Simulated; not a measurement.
# AlGaN2 (P3m1): Al_i (6-fold void), q = +1, part 2 of 2

Wanted: the geometry of Al_i (6-fold void) at charge +1 in AlGaN2 (P3m1), and the states that it brings. We take a cell of 72 host atoms with 1 Al put in.

Plane-wave PAW DFT, PBEsol; relaxation and single points of a defect supercell at fixed charge in a uniform background.

So far: The structure; Geometry, PBEsol.

## (3) Single point on the relaxed structure

Level of this step: plane-wave PAW DFT, PBEsol; single point of a charged defect supercell on the structure relaxed with PBEsol.

The relaxed structure is kept and the sampling changed to a 2×2×2 shifted mesh. This run also reports how far each state near the gap is spread.

The sampling is now a 2×2×2 shifted mesh.

Contents of qp1.point/input.yaml:

```yaml
crystal:
  checkpoint: "../qp1.relax.run"
  host: checkpoint
total_charge: 1
basis:
  ecutwfc: 420
  xc_grid: 2
hamiltonian:
  xc: pbesol
kpoints:
  mp_grid: { grid: [2, 2, 2], shift: [0.5, 0.5, 0.5] }
scf:
  occupations: { method: fermi_dirac, width: 0.01 }
  max_iter: 60
output:
  forces: true
  eigenvalues: true
  charged_corrections:
    epsilon: [5.11, 5.11, 5.28]
    static_epsilon: [9.11, 9.11, 10.27]
    defect_position: [0.111111, 0.222222, 0.152244]
  eigenstates: { localisation: true }
  populations: true
  band_densities: [{ bands: [v1, v1] }, { bands: [c1, c1] }]
  write_density: true
  write_potential: true
  volumetric_format: npy
checkpoint:
  read: "../qp1.relax.run"
  write: "../qp1.point.run"
  compress: false
  write_wavefunctions: false
  write_every: 100000
```

On the command line:

```sh
$ dft run input.yaml --threads 4 --pin off --max-ram 7536MiB --backend cpu --events-out ev --progress --plain --runs-dir out
```

Numbers of over 12 decimals in the logs are rounded to 6 here.

Log:

```text
[...]
crystal.checkpoint: the structure is that of <dir>, a `relax` run, at its step 12: its result, under pbesol at a charge of 1 e; 73 atoms read, 0 with a starting moment; crystal.structure_sha256 for this input is
[...]
Crystal: 73 atoms, lattice volume = 786.622 Å³
Basis set: ecut = 420 eV, 15335 PW (Γ), exchange–correlation on 128×128×144 points (8 copies of the dense FFT grid, shifted against one another)
Bands: 308, of which v1, the nominal top of the filled ones, is band 235 counted from 1 (234 counted from 0)
Symmetry: 1 space group operations
[...]
k-points: 4 of 8 (time reversal used)
[...]
Stability of the state it starts from, as read at its close in the unpolarized treatment: not read negative (Ritz values of 1 − χ₀K, real part plus size of imaginary part, from 1.1 to 1.9, by its mixing steps under no symmetry)
[...]
iter 1 solved again at ethr=7.13e-6 eV; its pass at ethr=3.10e-3 eV (dr2=3.35e-2 eV) is discarded
[...]
SCF iter   7: F=-91046.535087 eV  HF=-91046.535087 eV  |F-HF|=5.91e-8  |Δ(HF+E_count)|=   2.19e-8  Δρ=1.99e-6  dr2=2.52e-8  ethr=2.13e-11  ⟨swp⟩=11.0  Hψ=7093  notcnv=0
SCF 1 converged in 7 iterations: F = -91046.535087 eV  dr2 = 2.52e-8
[...]
SCF converged after 7 iterations
Free energy (F): -91046.535087 eV
[...]
Internal energy: -91046.535087 eV  (E = F + TS)
E sigma→0 (E₀):  -91046.535087 eV
Fermi energy:    11.584836 eV
[...]
--- Forces (eV/Å), atoms counted from 1 ---
  atom   1  Al     0.02442517    -0.02128299     0.02040742
  atom   2  Ga     0.01743615    -0.02127358     0.02131853
  atom   3  N     -0.08339199     0.05158420    -0.01021583
  atom   4  N      0.00245752     0.04700677    -0.01290534
  atom   5  Al     0.03704962    -0.01098030     0.00357305
  [... 4 atoms left out ...]
  atom  10  Ga     0.03001005     0.08682692     0.09789941
  atom  11  N     -0.02786159    -0.01174646    -0.02027591
  [... 24 atoms left out ...]
  atom  36  N     -0.02916027    -0.03299231    -0.01029802
  [... 13 atoms left out ...]
  atom  50  Ga    -0.00617971    -0.05248259     0.02967257
  atom  51  N      0.01279198     0.05911898     0.04776268
  [... 21 atoms left out ...]
  atom  73  Al    -0.00195298    -0.09767146    -0.06259618
  max |Σ_I F_I| component: 6.14e-5 eV/Å
[...]
F Makov-Payne    = n/a  (the rows are of the electrons' constant alone; dft place-levels tells what screens the charge)
[...]
--- Band table (eV) ---
[...]
[... further k-points left out ...]
--- Löwdin populations: 73 sites ---
  site symbol       q [e]
     0     Al      1.8881
     1     Ga     12.2747
     2      N      5.8920
     3      N      5.7726
     4     Al      1.8965
  [... 4 atoms left out ...]
     9     Ga     12.4920
    10      N      5.9734
  [... 24 atoms left out ...]
    35      N      5.7958
  [... 13 atoms left out ...]
    49     Ga     12.2744
    50      N      5.8930
  [... 21 atoms left out ...]
    72     Al      2.2743
  spilling = 0.004102 (of n_electrons = 470.000000)
--- Band densities, each state counted as filled ---
  window                                       electrons  max residual (eV)  cut levels
  bands: [v1, v1]                               2.000000             2.7e-9           0
  bands: [c1, c1]                               2.000000             1.5e-4           0
```

Run time: 85 s. Hardware: 4 threads of Arm Neoverse V1, shared host; peak memory 4.4 GiB; 5.6 min of CPU time.

Under PBEsol at a 2×2×2 shifted mesh the largest force component on this structure is 0.10 eV/Å.

From eigenstates.tsv, first k-point; energies on the run's zero. The participation number counts the atoms that a state is spread over, of 73; bands count from 0.

| spin | band | energy (eV) | occupation | participation | largest share on | share |
| --- | --- | --- | --- | --- | --- | --- |
| both | 229 | 8.100 | 2.00 | 38.1 | N24 | 0.05 |
| both | 230 | 8.127 | 2.00 | 34.4 | N56 | 0.06 |
| both | 231 | 8.177 | 2.00 | 38.7 | N16 | 0.05 |
| both | 232 | 8.303 | 2.00 | 33.4 | N60 | 0.06 |
| both | 233 | 8.378 | 2.00 | 37.0 | N60 | 0.06 |
| both | 234 | 10.921 | 2.00 | 8.9 | Al73 | 0.20 |
| both | 235 | 12.537 | 0.00 | 36.1 | Ga10 | 0.07 |
| both | 236 | 12.831 | 0.00 | 41.1 | Al73 | 0.06 |
| both | 237 | 12.950 | 0.00 | 59.0 | Al73 | 0.04 |
| both | 238 | 13.311 | 0.00 | 50.9 | Al13 | 0.05 |
| both | 239 | 13.334 | 0.00 | 47.3 | Ga50 | 0.06 |

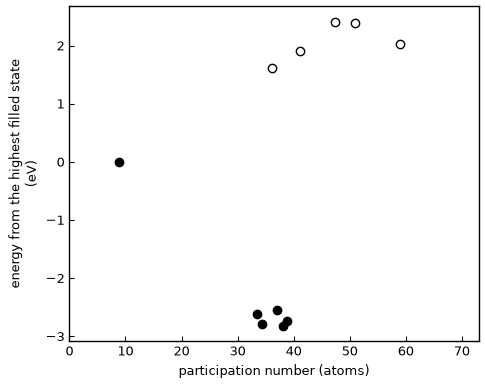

States next to the filling edge at the first k-point: energy against spread. Filled marks are occupied, open marks empty.

Under PBEsol at the first k-point of a 2×2×2 shifted mesh, the highest filled state is spread over 9 of 73 atoms, and the lowest empty one, 1.62 eV above it, is spread over 36 of 73 atoms.

Valence electrons by atom (Löwdin), nearest atoms first, with the excess over far atoms of the same element, which can also hold differences between inequivalent host sites (the log counts sites from 0):

| atom | distance from the centre (Å) | electrons | excess |
| --- | --- | --- | --- |
| Al73 | 0.45 | 2.274 | 0.379 |
| N51 | 1.98 | 5.893 | 0.037 |
| N3 | 1.98 | 5.892 | 0.036 |
| Ga10 | 2.19 | 12.492 | 0.234 |
| Ga50 | 2.20 | 12.274 | 0.017 |
| Ga2 | 2.21 | 12.275 | 0.017 |
| N11 | 2.29 | 5.973 | 0.118 |
| N4 | 2.49 | 5.773 | -0.083 |

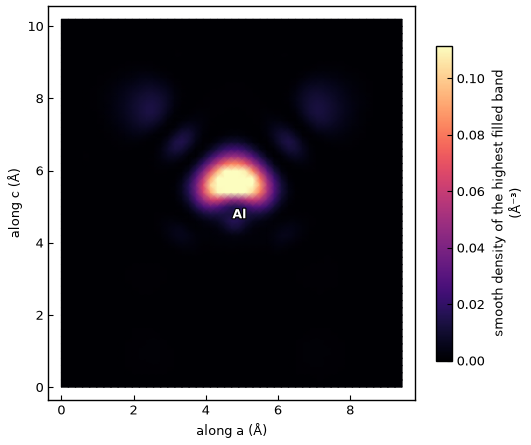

Smooth density of the highest filled band in the ac plane at fractional y = 0.222, through the centre, with atoms of Al within 0.45 Å of it.

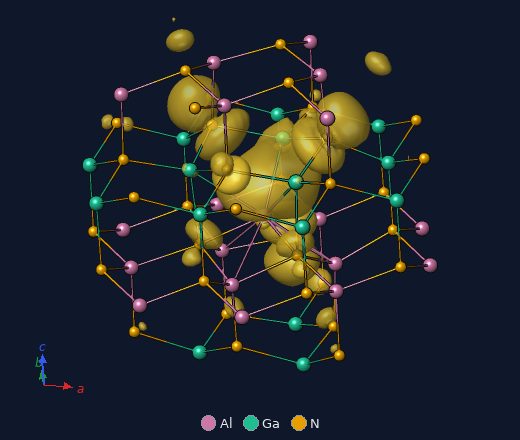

Surface of smooth density of the highest filled band = 0.016 Å⁻³, which holds about 70 % of the integral of its size. Atoms within 5.5 Å of the centre are drawn.

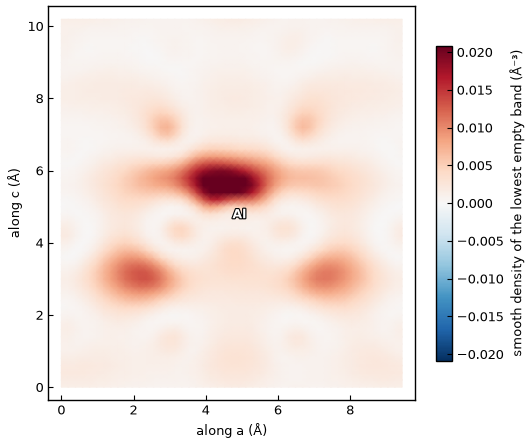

Smooth density of the lowest empty band in the ac plane at fractional y = 0.222, through the centre, with atoms of Al within 0.45 Å of it.

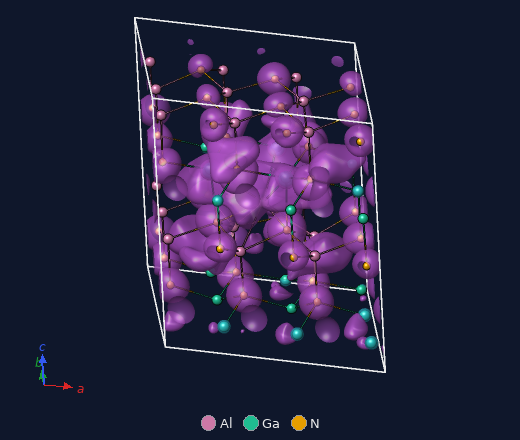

Surfaces of smooth density of the lowest empty band = ±0.0046 Å⁻³, which hold about 50 % of the integral of its size. The two colours are the two signs. Bonds to atoms that aren't drawn are left out.

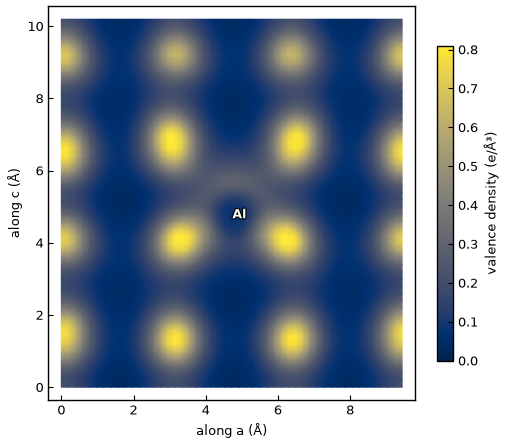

Valence density in the ac plane at fractional y = 0.222, through the centre, with atoms of Al within 0.45 Å of it. It is the smooth field of the valence electrons, not physical close to the nuclei.

From the caveats of place-levels on the PBEsol run of this state at a 2×2×2 shifted mesh, each cut to its opening words:

- charge +1: it parts from the run at its places by a charge that spreads by about 2.6 Å along one vector (1.4 Å or more is wide), by its potential at epsilon [5.11, 5.11, [...]
- charge +1: the far atoms show a dipole or second moment of the defect's charge, for which the correction takes or leaves out 0.083 eV: further moments aren't read, and [...]
- charge +1: its displacements don't fall off away from the defect: farther atoms stand 0.047 Å off the host's places

## (4) Summary of results

| Property | Result |
| --- | --- |
| charge | +1 |
| total moment | none, the run has no spin polarisation |
| energy gained in the first finished relaxation of this state as set up | 7.36 eV, from the start as set up |
| largest displacement from the places given at the start | 0.52 Å |
| neighbours of Al73 | N 1.86, N 1.94, N 1.95, Ga 2.28, Al 2.40, Al 2.40 Å |
| highest filled state at the first k-point | spread over 9 of 73 atoms |
| lowest empty state at the first k-point | 1.62 eV above it, spread over 36 of 73 atoms |

What this shows: At charge +1 the cell relaxes by 7.36 eV from its start (a figure that depends in part on that start) in its first finished relaxation; after the last one (PBEsol) atoms stand up to 0.52 Å from the places given at the start; at the first k-point the highest filled state is spread over 9 of 73 atoms and the lowest empty one lies 1.62 eV above it. place-levels (PBEsol) holds charge +1 at 0 μB, and puts (+2/+1) at 2.04 eV (no change of the lowest state) and (+1/0) at 3.21 eV (with band filling) above the valence top, with a gap of 2.82 eV. The energy fell by 7.361 eV from the randomly displaced start; against the sites as typed, N11 ends farthest off, by 0.52 Å, once the mean shift is taken out. Against a neutral run at the same places, place-levels reads the difference in charge as wide (2.64 Å where it is widest against the cell, wide from 1.42 Å); the carrier so read can be that of either run. What this leaves open: PBEsol makes the gap too small and tends to spread out bound carriers.

[Logs are printed without paths, hosts, clocks, repeated set-up lines and the standing remarks that a program may print on its own settings, such as how far it seeks lower states.]

[Hosts, paths, dates, database ids (printed as entryN), source tags and the programs' standing remarks are cut or masked in the printed files.]

[A defect's name tells the site on which it was built; relaxed atoms can leave that site.]

[For some hosts the program warned that the k-mesh of the response run may be too coarse for force constants and the static dielectric constant; such warnings are not shown here.]
